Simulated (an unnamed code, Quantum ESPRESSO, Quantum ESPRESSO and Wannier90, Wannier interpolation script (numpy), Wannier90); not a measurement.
## NbC: spin Hall conductivity from Wannier functions

Wanted: a Wannier model of NbC with spin–orbit coupling and its spin Hall conductivity.

Main program and level: Quantum ESPRESSO and Wannier90; PBE, plane waves, spinors with spin–orbit coupling; Wannier interpolation.

## (1) The starting structure

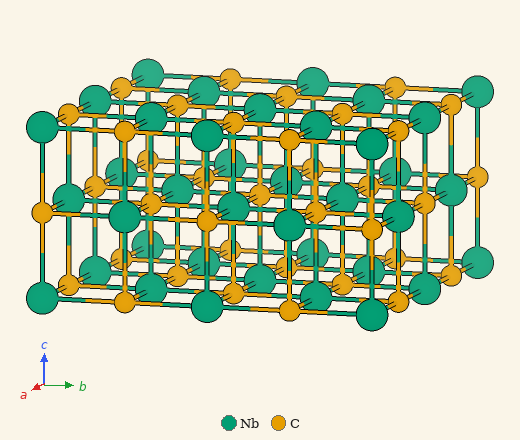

The cell as given, slightly off an axis (niobium teal, carbon orange). 2×2×1 cells are drawn. This picture shows the conventional cell, with its axes. Some periodic images of atoms are drawn too.

Coordinates:

```cif
data_structure
_symmetry_space_group_name_H-M 'P 1'
_symmetry_Int_Tables_number 1
_cell_length_a 3.1601
_cell_length_b 3.1601
_cell_length_c 3.1601
_cell_angle_alpha 60.000
_cell_angle_beta 60.000
_cell_angle_gamma 60.000
_cell_volume 22.32
loop_
_atom_site_label
_atom_site_type_symbol
_atom_site_fract_x
_atom_site_fract_y
_atom_site_fract_z
_atom_site_occupancy
Nb1 Nb 0.00000 0.00000 0.00000 1
C2 C 0.50000 0.50000 0.50000 1
```

The cell is taken from the Crystallography Open Database. 

## (2) The state with spin–orbit coupling

Without spin–orbit coupling the spin Hall conductivity of a non-magnetic crystal vanishes, so the run uses two-component states. It also sets the energy scale for the windows of the Wannier step.

scf.in

```
&control
  calculation = 'scf', prefix = 'w', outdir = './tmp', pseudo_dir = './pseudo'
/
&system
  ibrav = 0, nat = 2, ntyp = 2
  ecutwfc = 70
  occupations = 'smearing', smearing = 'fd', degauss = 0.003675
  nbnd = 37
  noncolin = .true., lspinorb = .true.
/
&electrons
  conv_thr = 1e-09, mixing_beta = 0.4, mixing_mode = 'TF', electron_maxstep = 100
/
CELL_PARAMETERS angstrom
 0.00000000 2.23455000 2.23455000
 2.23455000 0.00000000 2.23455000
 2.23455000 2.23455000 0.00000000
ATOMIC_SPECIES
 Nb 1.0 Nb.upf
 C 1.0 C.upf
ATOMIC_POSITIONS crystal
 Nb 0.00000000 0.00000000 0.00000000
 C 0.50000000 0.50000000 0.50000000
K_POINTS automatic
 6 6 6 0 0 0
```

Command:

```sh
> OMP_NUM_THREADS=1 mpirun -n 2 pw.x -nk 2 -in scf.in > scf.out
```

What it wrote:

```text
[excerpt: banner, timings and solver notes left out]
Program PWSCF v.7.5 starts
     bravais-lattice index     =            0
     lattice parameter (alat)  =       5.9718  a.u.
     unit-cell volume          =     150.5902 (a.u.)^3
     number of atoms/cell      =            2
     number of atomic types    =            2
     number of electrons       =        17.00
     number of Kohn-Sham states=           37
     kinetic-energy cutoff     =      70.0000  Ry
     charge density cutoff     =     280.0000  Ry
     scf convergence threshold =      1.0E-09
     mixing beta               =       0.4000
     number of iterations used =            8  TF        mixing
     Exchange-correlation= PBE
                           (   1   4   3   4   0   0   0)
     Non magnetic calculation with spin-orbit
     celldm(1)=   5.971782  celldm(2)=   0.000000  celldm(3)=   0.000000
     celldm(4)=   0.000000  celldm(5)=   0.000000  celldm(6)=   0.000000
     crystal axes: (cart. coord. in units of alat)
               a(1) = (   0.000000   0.707107   0.707107 )
               a(2) = (   0.707107   0.000000   0.707107 )
               a(3) = (   0.707107   0.707107   0.000000 )
     reciprocal axes: (cart. coord. in units 2 pi/alat)
               b(1) = ( -0.707107  0.707107  0.707107 )
               b(2) = (  0.707107 -0.707107  0.707107 )
               b(3) = (  0.707107  0.707107 -0.707107 )
     PseudoPot. # 1 for Nb read from file:
     ./pseudo/Nb.upf
     Pseudo is Norm-conserving + core correction, Zval = 13.0
     Generated using ONCVPSP code by D. R. Hamann
     PseudoPot. # 2 for C  read from file:
     ./pseudo/C.upf
     Pseudo is Norm-conserving + core correction, Zval =  4.0
     Generated using ONCVPSP code by D. R. Hamann
     atomic species   valence    mass     pseudopotential
     Nb               13.00     1.00000     Nb( 1.00)
     C                 4.00     1.00000     C ( 1.00)
     48 Sym. Ops., with inversion, found
   Cartesian axes
     site n.     atom                  positions (alat units)
         1        Nb     tau(   1) = (   0.0000000   0.0000000   0.0000000  )
         2        C      tau(   2) = (   0.7071068   0.7071068   0.7071068  )
     number of k points=    16  Fermi-Dirac smearing, width (Ry)=  0.0037
                       cart. coord. in units 2pi/alat
        k(    1) = (   0.0000000   0.0000000   0.0000000), wk =   0.0046296
        k(    2) = (   0.1178511   0.1178511  -0.1178511), wk =   0.0370370
[... cut ...]
     6.8550   6.8550  14.8210  14.8210  15.1143  15.1143  17.5902  17.5902
    17.7292  17.7292  21.0013  21.0013  22.1884  22.1884  22.2999  22.2999
    25.4841  25.4841  29.0857  29.0857  31.1227  31.1227  36.8062  36.8062
    37.0332  37.0332  37.2242  37.2242  39.3079
          k =-0.2357-0.4714 0.7071 (  1492 PWs)   bands (ev):
   -36.5789 -36.5789 -14.2320 -14.2320 -12.2738 -12.2738 -11.9988 -11.9988
     7.7855   7.7855  13.2286  13.2286  14.7218  14.7218  14.9486  14.9486
    18.9422  18.9422  21.6075  21.6075  22.2643  22.2643  23.1797  23.1797
    26.4926  26.4926  29.7415  29.7415  32.2297  32.2297  32.3620  32.3620
    36.1441  36.1441  37.8459  37.8459  42.2531
          k =-0.1179-0.3536 0.5893 (  1498 PWs)   bands (ev):
   -36.5608 -36.5608 -14.2776 -14.2776 -12.3268 -12.3268 -12.0645 -12.0645
     7.9810   7.9810  13.2270  13.2270  14.5310  14.5310  14.7798  14.7798
    20.3477  20.3477  20.4468  20.4468  22.2688  22.2688  25.0978  25.0978
    25.3541  25.3541  29.9001  29.9001  32.3374  32.3374  32.7287  32.7287
    34.9689  34.9689  39.4647  39.4647  39.5827
          k =-0.7071 0.2357 0.0000 (  1494 PWs)   bands (ev):
   -36.5518 -36.5518 -14.2945 -14.2945 -12.3249 -12.3249 -12.1227 -12.1227
     7.4313   7.4313  14.5469  14.5469  14.8001  14.8001  15.0094  15.0094
    19.2289  19.2289  21.5883  21.5883  22.2485  22.2485  23.3522  23.3522
    24.9829  24.9829  31.1898  31.1898  31.2902  31.2902  33.4488  33.4488
    36.6496  36.6496  38.4091  38.4091  38.7813
     the Fermi energy is    18.9595 ev
!    total energy              =    -136.69951051 Ry
     estimated scf accuracy    <          7.6E-11 Ry
     smearing contrib. (-TS)   =      -0.00058922 Ry
     internal energy E=F+TS    =    -136.69892128 Ry
     The total energy is F=E-TS. E is the sum of the following terms:
     one-electron contribution =      -7.10024796 Ry
     hartree contribution      =      14.70883398 Ry
     xc contribution           =     -30.45445743 Ry
     ewald contribution        =    -113.85304987 Ry
     convergence has been achieved in  11 iterations
     XML data file, charge density, pseudopotentials, collected wavefunctions
     Called by init_run:
     Called by electrons:
     Called by c_bands:
     Called by *egterg:
     Called by h_psi:
                                        0.00s GPU  (     318 calls)
     General routines
     Parallel routines
=------------------------------------------------------------------------------=
   JOB DONE.
=------------------------------------------------------------------------------=
=------------------------------------------------------------------------------=
   JOB DONE.
=------------------------------------------------------------------------------=
```

The job ended after 9.4 s (2 MPI ranks of Arm Neoverse V2, shared host; 19 s of CPU time).

This step gave:

```
Fermi energy : 18.96 eV
```

The run, held to time reversal, converged; its Fermi energy lies at 18.96 eV on this program's zero.

## (3) Reference path

A path that lies mostly off the mesh serves as the test of the interpolation.

bands.in

```
&control
  calculation = 'bands', prefix = 'w', outdir = './tmp', pseudo_dir = './pseudo', verbosity = 'low'
/
&system
  ibrav = 0, nat = 2, ntyp = 2
  ecutwfc = 70
  occupations = 'smearing', smearing = 'fd', degauss = 0.003675
  nbnd = 37
  noncolin = .true., lspinorb = .true.
/
&electrons
  conv_thr = 1e-09, mixing_beta = 0.4, mixing_mode = 'TF', electron_maxstep = 100, diago_full_acc = .true.
/
CELL_PARAMETERS angstrom
 0.00000000 2.23455000 2.23455000
 2.23455000 0.00000000 2.23455000
 2.23455000 2.23455000 0.00000000
ATOMIC_SPECIES
 Nb 1.0 Nb.upf
 C 1.0 C.upf
ATOMIC_POSITIONS crystal
 Nb 0.00000000 0.00000000 0.00000000
 C 0.50000000 0.50000000 0.50000000
K_POINTS crystal_b
6
 0.00000000 0.00000000 0.00000000 10
 0.50000000 0.00000000 0.50000000 10
 0.62500000 0.25000000 0.62500000 10
 0.37500000 0.37500000 0.75000000 10
 0.00000000 0.00000000 0.00000000 10
 0.50000000 0.50000000 0.50000000 10
```

Command:

```sh
> OMP_NUM_THREADS=1 mpirun -n 2 pw.x -nk 2 -in bands.in > bands.out
```

What it wrote:

```text
[excerpt: banner, timings and solver notes left out]
[banner, memory and clock lines left out]
     bravais-lattice index     =            0
     lattice parameter (alat)  =       5.9718  a.u.
     unit-cell volume          =     150.5902 (a.u.)^3
     number of atoms/cell      =            2
     number of atomic types    =            2
     number of electrons       =        17.00
     number of Kohn-Sham states=           37
     kinetic-energy cutoff     =      70.0000  Ry
     charge density cutoff     =     280.0000  Ry
     Exchange-correlation= PBE
[...]
34.0791  34.0791  41.3694  41.3694  41.9824
          k = 0.3536 0.3536 0.3536 (  1476 PWs)   bands (ev):
   -36.5877 -36.5877 -14.2543 -14.2543 -12.3241 -12.3241 -11.8392 -11.8392
     9.1849   9.1849  11.4235  11.4235  13.8341  13.8341  13.8670  13.8670
    21.1401  21.1401  21.1428  21.1428  22.5670  22.5670  24.8042  24.8042
    27.8977  27.8977  27.9219  27.9219  31.4743  31.4743  31.6778  31.6778
    34.2681  34.2681  41.8210  41.8210  42.0685
     XML data file, pseudopotentials, collected wavefunctions
                                        0.00s GPU  (     922 calls)
                                        0.00s GPU  (     922 calls)
```

The job ended after 21 s (2 MPI ranks; 42 s of CPU time).

## (4) Non-self-consistent run

This interface needs every point of a uniform mesh, without symmetry, and many empty states for the outer window.

nscf.in

```
&control
  calculation = 'nscf', prefix = 'w', outdir = './tmp', pseudo_dir = './pseudo', verbosity = 'low'
/
&system
  ibrav = 0, nat = 2, ntyp = 2
  ecutwfc = 70
  occupations = 'smearing', smearing = 'fd', degauss = 0.003675
  nbnd = 62
  noncolin = .true., lspinorb = .true.
  nosym = .true., noinv = .true.
/
&electrons
  conv_thr = 1e-09, mixing_beta = 0.4, mixing_mode = 'TF', electron_maxstep = 100, diago_full_acc = .true.
/
CELL_PARAMETERS angstrom
 0.00000000 2.23455000 2.23455000
 2.23455000 0.00000000 2.23455000
 2.23455000 2.23455000 0.00000000
ATOMIC_SPECIES
 Nb 1.0 Nb.upf
 C 1.0 C.upf
ATOMIC_POSITIONS crystal
 Nb 0.00000000 0.00000000 0.00000000
 C 0.50000000 0.50000000 0.50000000
K_POINTS crystal
125
 0.0000000000 0.0000000000 0.0000000000 0.00800000
 0.0000000000 0.0000000000 0.2000000000 0.00800000
 0.0000000000 0.0000000000 0.4000000000 0.00800000
 ... (the rest of the uniform mesh)
```

Command:

```sh
> OMP_NUM_THREADS=1 mpirun -n 2 pw.x -nk 2 -in nscf.in > nscf.out
```

What it wrote:

```text
[excerpt: banner, timings and solver notes left out]
[banner, memory and clock lines left out]
     bravais-lattice index     =            0
     lattice parameter (alat)  =       5.9718  a.u.
     unit-cell volume          =     150.5902 (a.u.)^3
     number of atoms/cell      =            2
     number of atomic types    =            2
     number of electrons       =        17.00
     number of Kohn-Sham states=           62
     kinetic-energy cutoff     =      70.0000  Ry
     charge density cutoff     =     280.0000  Ry
[...]
Dense  grid:    11935 G-vectors     FFT dimensions: (  32,  32,  32)
     The potential is recalculated from file :
     ./tmp/w.save/charge-density
     Starting wfcs are   28 randomized atomic wfcs +   34 random wfcs
     Band Structure Calculation
     End of band structure calculation
     Number of k-points >= 100: set verbosity='high' to print the bands.
     the Fermi energy is    18.8378 ev
     (compare with:    18.9595 eV, computed in scf)
     XML data file, pseudopotentials, collected wavefunctions
                                        0.00s GPU  (    2255 calls)
                                        0.00s GPU  (    2255 calls)
```

It took 1.7 min on 2 MPI ranks; 3.4 min of CPU time.

## (5) Overlaps, projections and spin matrices

Overlaps between neighbouring points give spreads and the position operator; the spin matrices serve the spin current.

pw2wan.in

```
&inputpp
  outdir = './tmp', prefix = 'w', seedname = 'w'
  write_mmn = .true., write_amn = .true., write_spn = .true., spn_formatted = .true.
/
```

Command:

```sh
> OMP_NUM_THREADS=1 mpirun -n 2 pw2wannier90.x -in pw2wan.in > pw2wannier90.out
```

What it wrote:

```text
[excerpt: banner, timings and solver notes left out]
[banner, memory and clock lines left out]
     Reading nscf_save data
     ./tmp/w.save/
     IMPORTANT: XC functional enforced from input :
     Exchange-correlation= PBE
                           (   1   4   3   4   0   0   0)
     Any further DFT definition will be discarded
     Please, verify this is what you really want
     Reading collected, re-writing distributed wavefunctions
      Spin CASE ( non-collinear )
  Wannier mode is: standalone
  -----------------
  *** Reading nnkp
  -----------------
[...]
0.000000    0.000000    0.000000  1  1  1    1.000000
[... cut ...]
  *** Compute  A projections
  Number of local k points =      125
  AMN calculated
  ---------------
  *** Compute  M
  ---------------
  Number of local k points =      125
  MMN calculated
  ------------------
  *** Compute  Spin
  ------------------
  Number of local k points =      125
  SPIN calculated
  *** Orbital terms are not computed
  *** SHC terms are not computed
  ----------------
  *** Write bands
  ----------------
  *** Plot info is not printed
  *** Parity info is not printed
  ------------
  *** Stop pp
  ------------
     Internal routines:
     Internal routines:
```

Elapsed: 31 s, on 2 MPI ranks.

## (6) Wannier90

The subspace is chosen for smoothness across the zone with the frozen states kept; with no localisation steps the functions are the projections of the trial orbitals on that subspace.

w.win

```
num_wann = 26
num_bands = 54
exclude_bands = 1-8
dis_win_max = 59.51
dis_froz_max = 21.96
dis_num_iter = 100
dis_conv_tol = 1e-7
dis_mix_ratio = 0.8
num_iter = 0
conv_tol = 1e-6
conv_window = 4
num_print_cycles = 50
guiding_centres = true
spinors = true
spn_formatted = true
write_u_matrices = true
begin projections
f=0.000000,0.000000,0.000000:s;p;d
f=0.500000,0.500000,0.500000:s;p
end projections
begin unit_cell_cart
ang
 0.00000000 2.23455000 2.23455000
 2.23455000 0.00000000 2.23455000
 2.23455000 2.23455000 0.00000000
end unit_cell_cart
begin atoms_frac
Nb 0.00000000 0.00000000 0.00000000
C 0.50000000 0.50000000 0.50000000
end atoms_frac
mp_grid = 5 5 5
begin kpoints
 0.0000000000 0.0000000000 0.0000000000
 0.0000000000 0.0000000000 0.2000000000
 0.0000000000 0.0000000000 0.4000000000
 ... (the rest of the uniform mesh)
end kpoints
```

Command:

```sh
> OMP_NUM_THREADS=1 mpirun -n 2 wannier90.x w > wannier90.out
```

What it wrote:

```text
[excerpt: banners, tables of k-points and intermediate centres left out]
                                    SYSTEM
                                    ------
                              Lattice Vectors (Ang)
                    a_1     0.000000   2.234550   2.234550
                    a_2     2.234550   0.000000   2.234550
                    a_3     2.234550   2.234550   0.000000
                   Unit Cell Volume:      22.31517  (Ang^3)
                        Reciprocal-Space Vectors (Ang^-1)
                    b_1    -1.405917   1.405917   1.405917
                    b_2     1.405917  -1.405917   1.405917
                    b_3     1.405917   1.405917  -1.405917
 *----------------------------------------------------------------------------*
 |   Site       Fractional Coordinate          Cartesian Coordinate (Ang)     |
 +----------------------------------------------------------------------------+
 | nb   1   0.00000   0.00000   0.00000   |    0.00000   0.00000   0.00000    |
 | c    1   0.50000   0.50000   0.50000   |    2.23455   2.23455   2.23455    |
 *----------------------------------------------------------------------------*
                                ------------
                                K-POINT GRID
[... cut ...]
  WF centre and spread    8  ( -0.000000,  0.000000,  0.000000 )     2.32781788
  WF centre and spread    9  ( -0.000000, -0.000000,  0.000000 )     0.91671572
  WF centre and spread   10  (  0.000000, -0.000000, -0.000000 )     0.91671572
  WF centre and spread   11  (  0.000000,  0.000000,  0.000000 )     1.18693438
  WF centre and spread   12  ( -0.000000, -0.000000,  0.000000 )     1.18693438
  WF centre and spread   13  ( -0.000000,  0.000000, -0.000000 )     1.18693438
  WF centre and spread   14  (  0.000000,  0.000000, -0.000000 )     1.18693438
  WF centre and spread   15  (  0.000000,  0.000000,  0.000000 )     0.91671572
  WF centre and spread   16  (  0.000000,  0.000000, -0.000000 )     0.91671572
  WF centre and spread   17  ( -0.000000, -0.000000,  0.000000 )     1.18693442
  WF centre and spread   18  ( -0.000000, -0.000000, -0.000000 )     1.18693442
  WF centre and spread   19  (  2.234550,  2.234550,  2.234550 )     0.74045485
  WF centre and spread   20  (  2.234550,  2.234550,  2.234550 )     0.74045485
  WF centre and spread   21  (  2.234550,  2.234550,  2.234550 )     0.70245196
  WF centre and spread   22  (  2.234550,  2.234550,  2.234550 )     0.70245196
  WF centre and spread   23  (  2.234550,  2.234550,  2.234550 )     0.70245197
  WF centre and spread   24  (  2.234550,  2.234550,  2.234550 )     0.70245197
  WF centre and spread   25  (  2.234550,  2.234550,  2.234550 )     0.70245197
  WF centre and spread   26  (  2.234550,  2.234550,  2.234550 )     0.70245197
  Sum of centres and spreads ( 17.876400, 17.876400, 17.876400 )    34.87232381
         Spreads (Ang^2)       Omega I      =    20.008816842
        ================       Omega D      =     0.000068905
                               Omega OD     =    14.863438060
    Final Spread (Ang^2)       Omega Total  =    34.872323807
 Writing checkpoint file w.chk... done
 *---------------------------------------------------------------------------*
 |                               PLOTTING                                    |
 *---------------------------------------------------------------------------*
 *===========================================================================*
 *===========================================================================*
 All done: wannier90 exiting
```

Wannier90's subspace iteration was stopped at its cap, which is common practice; the check of the interpolation is the first test of the model.

This step gave:

* gauge-invariant spread: 20.01 Å²
* diagonal spread: 6.89e-5 Å²
* off-diagonal spread: 14.86 Å²
* total spread: 34.87 Å²

(Part 1 of 2 ends here.)

[Logs and program files are shortened in this print: banners, set-up blocks, solver, clock and traceback lines can be left out without a mark of their own.]

[Logs are printed without paths, hosts, clocks, repeated set-up lines and the standing remarks that a program may print on its own settings, such as how far it seeks lower states.]

[Hosts, paths, dates, database ids (printed as entryN), source tags and the programs' standing remarks are cut or masked in the printed files.]

[Where a cell is said to come from a database of computed structures, the database is the Materials Project.]

[Lattice constants of own cells that a recipe calls measured were typed without a cited source.]
